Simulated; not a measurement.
## Run report: TiAl$_{15}$N$_{16}$ (charge +1), field-gradient calculation (part 1 of 4)

System: TiAl$_{15}$N$_{16}$ (defect cell, 32 atoms in the cell, total charge +1).
Method: DFT, PBE, plane waves, PAW, spin-polarised.

Figures and captions count atoms from 1; the log counts them from 0 in places.

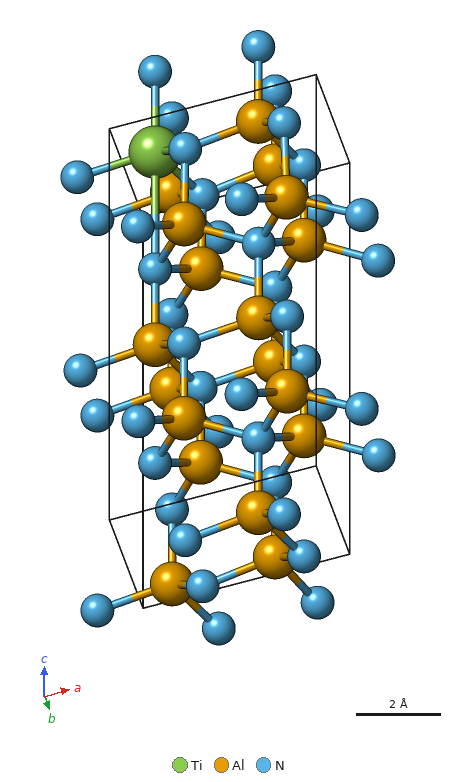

Figure 1. The input geometry (ball-and-stick view of the cell of the calculation, seen at an oblique angle; bonded neighbours outside the cell are drawn too).

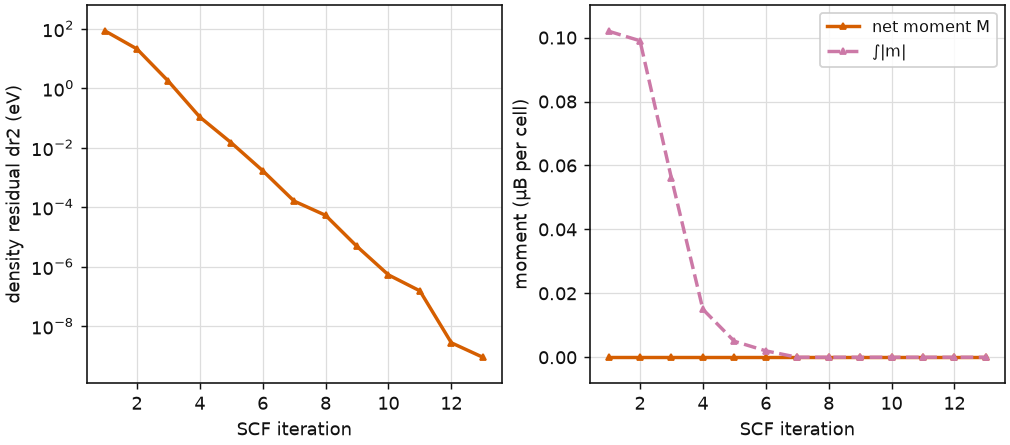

Figure 2. Convergence of the self-consistent field: density residual dr2 and magnetic moment against the SCF iteration. The residual falls at every step. The net moment stays at 0.0 μB per cell, and ∫|m| falls to zero.

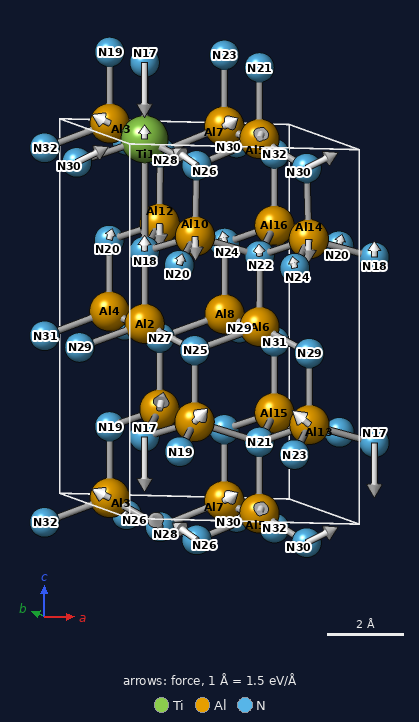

Figure 3. Forces on the atoms as white arrows (ball-and-stick view of the cell of the calculation, seen slightly off an axis; bonded neighbours outside the cell are drawn too; atoms are numbered from 1 in the order of the input); the smallest are left out. The largest act on N17 (2.24 eV/Å); N26, N28, N30 (1.47 eV/Å); Al10, Al12, Al14 (1.01 eV/Å); Al9, Al11, Al13 (0.96 eV/Å), among others. The geometry is not a stationary point of this energy.

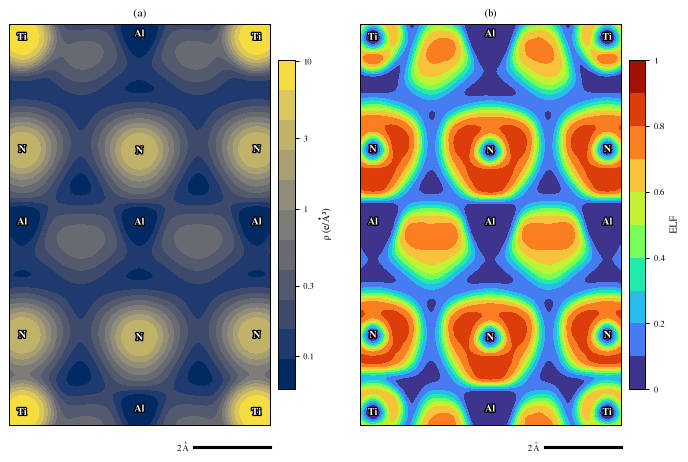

Figure 4. (a) valence electron density; (b) electron localisation function on the (100) plane of the calculation cell. Atoms in the plane: Ti, Al and N. Al–N (1.90 Å): ρ at the midpoint is about 0.68 e/Å³; the ELF is about 0.85 at the midpoint. Al–N (1.92 Å): ρ is about 0.63 e/Å³ halfway; the ELF is about 0.85 at the midpoint. Ti–N (2.04 Å): ρ at the midpoint is about 0.67 e/Å³; the ELF is about 0.35 at the midpoint. Away from the nuclei the density in this plane falls to 0.08 e/Å³ at its lowest. The strong features right at Ti lie inside the PAW spheres (semicore, d or f shells) and say nothing about bonding. In a PAW calculation such maps are meaningful between the atoms, not at the nuclei.

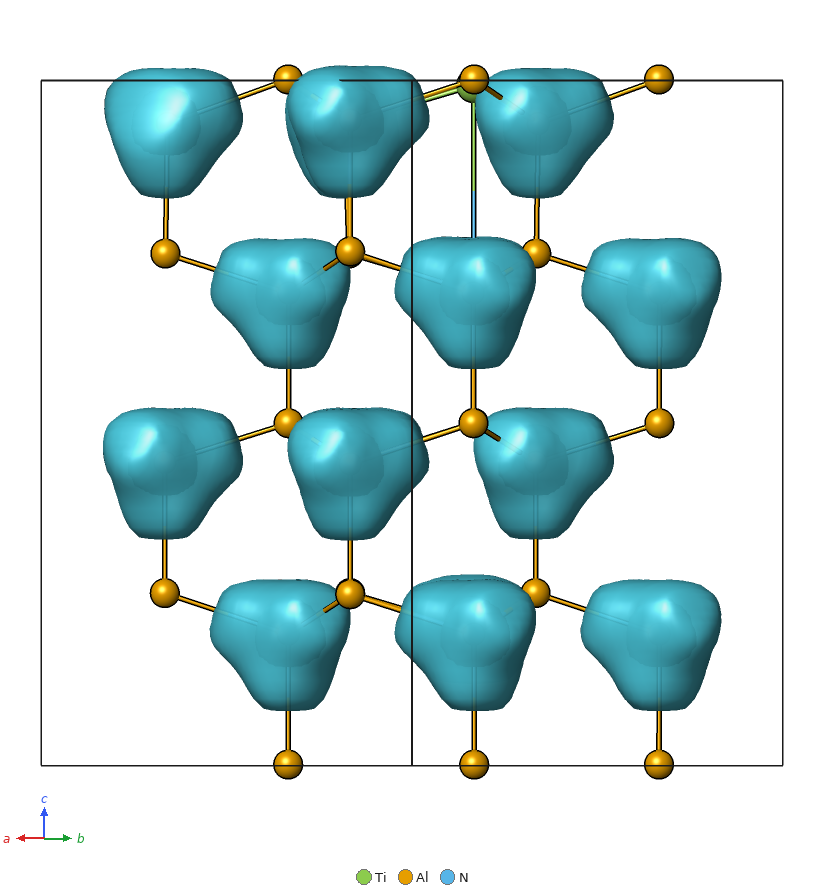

Figure 5. Isosurface of the electron localisation function at 0.75 (cyan), seen along [110]. Only the valence region is drawn (cores and ρ < 0.01 e/Å³ removed). Sticks mark near contacts. The outline is the calculation cell. Ti–N (1.96 Å): the ELF is about 0.35 at the midpoint.

The input and output of the run follow.

Input
```yaml
crystal:
  lattice:
    - [6.226, 0.0, 0.0]
    - [-3.113, 5.391874164, 0.0]
    - [0.0, 0.0, 9.962]
  atoms:
    - { symbol: Ti, position: [0.1666666667, 0.3333333333, -0.0073540666], spin: 1.0 }
    - { symbol: Al, position: [0.1666666667, 0.3333333333, 0.50014766] }
    - { symbol: Al, position: [0.1677789821, 0.8338894911, 0.0015079105] }
    - { symbol: Al, position: [0.1657035514, 0.8328517757, 0.499699045] }
    - { symbol: Al, position: [0.6661105089, 0.3322210179, 0.0015079105] }
    - { symbol: Al, position: [0.6671482243, 0.3342964486, 0.499699045] }
    - { symbol: Al, position: [0.6661105089, 0.8338894911, 0.0015079105] }
    - { symbol: Al, position: [0.6671482243, 0.8328517757, 0.499699045] }
    - { symbol: Al, position: [0.3333577358, 0.1666422642, 0.2517704556] }
    - { symbol: Al, position: [0.3350743754, 0.1649256246, 0.7474161916] }
    - { symbol: Al, position: [0.3333577358, 0.6667154717, 0.2517704556] }
    - { symbol: Al, position: [0.3350743754, 0.6701487509, 0.7474161916] }
    - { symbol: Al, position: [0.8332845283, 0.1666422642, 0.2517704556] }
    - { symbol: Al, position: [0.8298512491, 0.1649256246, 0.7474161916] }
    - { symbol: Al, position: [0.8333333333, 0.6666666667, 0.2501089097] }
    - { symbol: Al, position: [0.8333333333, 0.6666666667, 0.7504468477] }
    - { symbol: "N", position: [0.1666666667, 0.3333333333, 0.1979149077] }
    - { symbol: "N", position: [0.1666666667, 0.3333333333, 0.6932340104] }
    - { symbol: "N", position: [0.1671488657, 0.8335744329, 0.1918991671] }
    - { symbol: "N", position: [0.1647684572, 0.8323842286, 0.6896767536] }
    - { symbol: "N", position: [0.6664255671, 0.3328511343, 0.1918991671] }
    - { symbol: "N", position: [0.6676157714, 0.3352315428, 0.6896767536] }
    - { symbol: "N", position: [0.6664255671, 0.8335744329, 0.1918991671] }
    - { symbol: "N", position: [0.6676157714, 0.8323842286, 0.6896767536] }
    - { symbol: "N", position: [0.3336387797, 0.1663612203, 0.4426350195] }
    - { symbol: "N", position: [0.3406066972, 0.1593933028, 0.9371173019] }
    - { symbol: "N", position: [0.3336387797, 0.6672775593, 0.4426350195] }
    - { symbol: "N", position: [0.3406066972, 0.6812133944, 0.9371173019] }
    - { symbol: "N", position: [0.8327224407, 0.1663612203, 0.4426350195] }
    - { symbol: "N", position: [0.8187866056, 0.1593933028, 0.9371173019] }
    - { symbol: "N", position: [0.8333333333, 0.6666666667, 0.4402610093] }
    - { symbol: "N", position: [0.8333333333, 0.6666666667, 0.9421209611] }
magnetization:
  spin_polarized: true
kpoints:
  mp_grid: { grid: [4, 4, 2] }
scf:
  occupations: { method: gaussian, width: 0.01 }
hamiltonian:
  xc: pbe
  pseudopotentials: { kind: paw }
output:
  forces: true
  stress: true
  populations: true
  efg:
    quadrupole_moments_barn: { Ti: 0.247, Al: 0.1466, "N": 0.02044 }
    contact_densities: true
  write_density: true
  write_potential: true
  elf: true
  volumetric_format: npy
total_charge: 1
```

Launched with:
```bash
dft run input.yaml --threads 4 --pin off --max-ram 8192MiB --backend cpu --events-out ev --progress --plain --runs-dir out
```

Output
```
Engine: dft, x86_64-unknown-linux-gnu
Pseudopotentials: kind: paw
Pseudopotential: Ti, paw, valence charge 12, recommended cutoff 420 eV (normal), Ti.paw
Pseudopotential: Al, paw, valence charge 3, recommended cutoff 420 eV (normal), Al.paw
Pseudopotential: N, paw, valence charge 5, recommended cutoff 420 eV (normal), N.paw
Functional definition: PBE
  parameter kappa = 0.804
  parameter beta = 0.06672455060314922
  exchange = pbe_x(kappa = kappa, mu = beta*pi^2/3)
  correlation = pbe_c(beta = beta)
Crystal: 32 atoms, lattice volume = 334.422 Å³
Basis set: ecut = 420 eV, 6537 PW (Γ), exchange–correlation on 90×90×144 points (8 copies of the dense FFT grid, shifted against one another)
Bands: 101, of which v1, the nominal top of the filled ones, is band 68 counted from 1 (67 counted from 0)
Symmetry: 6 space group operations
Space group: P3m1 (ITA 156), of the structure as read, at distance tolerance 6.9e-5 Å
Magnetic group: BNS 156.49 (UNI 1279), of the structure as read, at distance tolerance 6.9e-5 Å
k-points: 8 of 32 (time reversal used)
Non-local potential: Ti, projectors of the file, l = 0: 3, l = 1: 2, l = 2: 3, l = 3: 1
Non-local potential: Al, projectors of the file, l = 0: 2, l = 1: 2, l = 2: 1
Non-local potential: N, projectors of the file, l = 0: 2, l = 1: 2, l = 2: 1
PAW form: soft (Blöchl's): semilocal exchange-correlation on the pseudo side does not see the compensation charge
PAW one-centre angular grid: Ti, 590 points (default); XC on 64 Gauss nodes
PAW one-centre angular grid: Al, 110 points (default); XC on 64 Gauss nodes
PAW one-centre angular grid: N, 110 points (default); XC on 64 Gauss nodes
Initial density: superposition of atomic densities (chi_scale 0.1, normalization cell, long waves kept (reshape's long-wave potential 0.40 eV rms))
Starting moments: Σ|m| = 1 μB on 1 of 32 sites
Initial wavefunctions: pseudopotential atomic-orbital guess
Functional: x = pbe(κ = 0.804, μ = 0.2195149727645171), c = pbe(β = 0.06672455060314922)
```

Cost: the run behind this (32 atoms in its input) took 14 s on 4 threads of Intel Xeon 6975P-C (Granite Rapids), with a peak memory of 1.3 GiB. The host was shared with other jobs. The program was a development build.
